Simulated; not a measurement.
# GaN: Seebeck coefficient of electrons by LDA and PBE

GaN in the cubic space group F4̄3m, a = 4.507 Å. The same cell, computed in Quantum ESPRESSO with LDA and PBE; rigid bands, constant relaxation time.

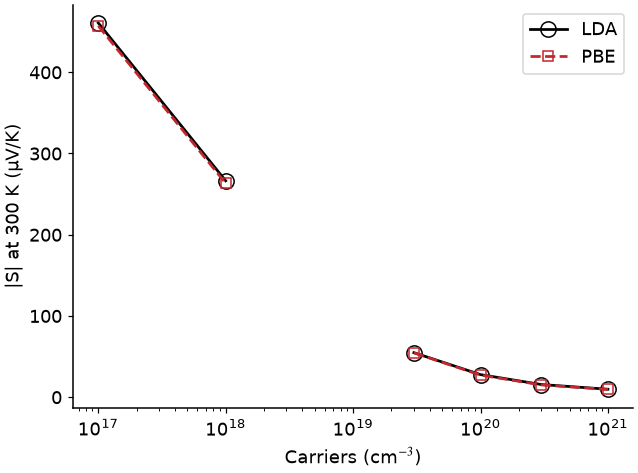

| functional | gap (eV) | |S| at 10²⁰ cm⁻³ (µV/K) |
| --- | --- | --- |
| LDA | 1.77 | 28 |
| PBE | 1.76 | 27 |

At 10²⁰ cm⁻³ the functionals agree on |S| of electrons to within 2 µV/K. Points that the mesh of k-points doesn't resolve are missing. GaN usually takes another structure.

Wall times in the study that this comes from, which may hold more runs than are used here (Quantum ESPRESSO's pw.x, GaN, 2 atoms, cutoff 84 Ry), all on 8 MPI ranks of AMD EPYC 7R43 (Zen 3), shared host:

| run | level | k-mesh | dense mesh | wall time |
| --- | --- | --- | --- | --- |
| SCF | LDA | 10×10×10 | – | 6.8 s |
| states at fixed density | LDA | 22×22×22 | 22×22×22 | 18 s |
| bands at fixed density | LDA | – | – | 10 s |
| SCF | PBE | 10×10×10 | – | 8.5 s |
| states at fixed density | PBE | 22×22×22 | 22×22×22 | 22 s |
| bands at fixed density | PBE | – | – | 8.8 s |

Each time is that of one step. Some steps read the files of earlier runs, which need not all be listed here.

[This study's Quantum ESPRESSO runs used version 7.5.]
